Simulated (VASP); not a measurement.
# SnSe: electron bands

SnSe, cubic, space group Fm3̄m (No. 225), a = 6.020 Å. The bands below were computed with r²SCAN in VASP (a plane-wave cutoff of 350 eV and 6 × 6 × 6 k-points). Dots are the computed points. Zero is the top of the valence band.

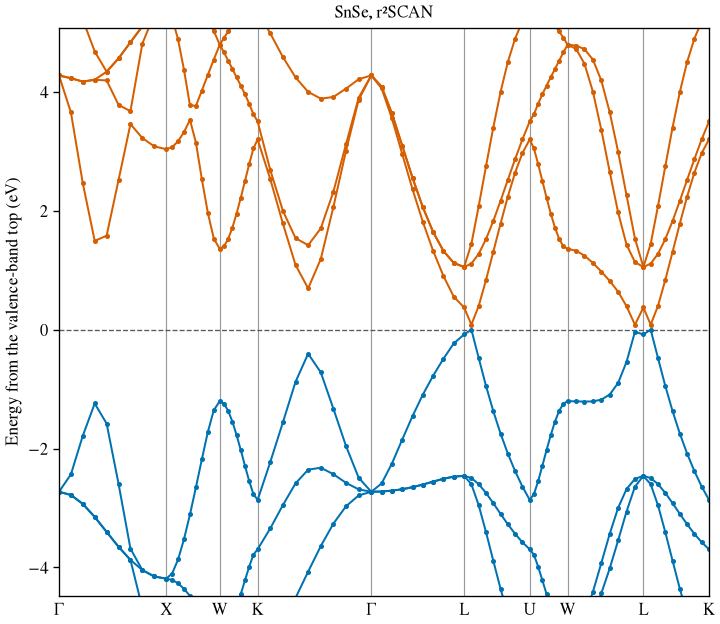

On the lines shown, the highest filled state is between L and U (about 11 % of the way from L), the lowest empty one between L and W (about 11 % of the way from L). The gap is 0.08 eV, only 2 meV less than the smallest vertical one. Another minimum, between L and U (about 11 % of the way from L), lies only 2 meV higher. The run leaves out spin–orbit coupling, which for Sn splits and shifts bands noticeably.

Measured cost: 32 s on 4 MPI ranks of Intel Xeon 6975P-C (Granite Rapids), shared host (VASP, SCF and bands, r2SCAN, SnSe, 2 atoms, k-mesh 6×6×6, cutoff 350 eV).
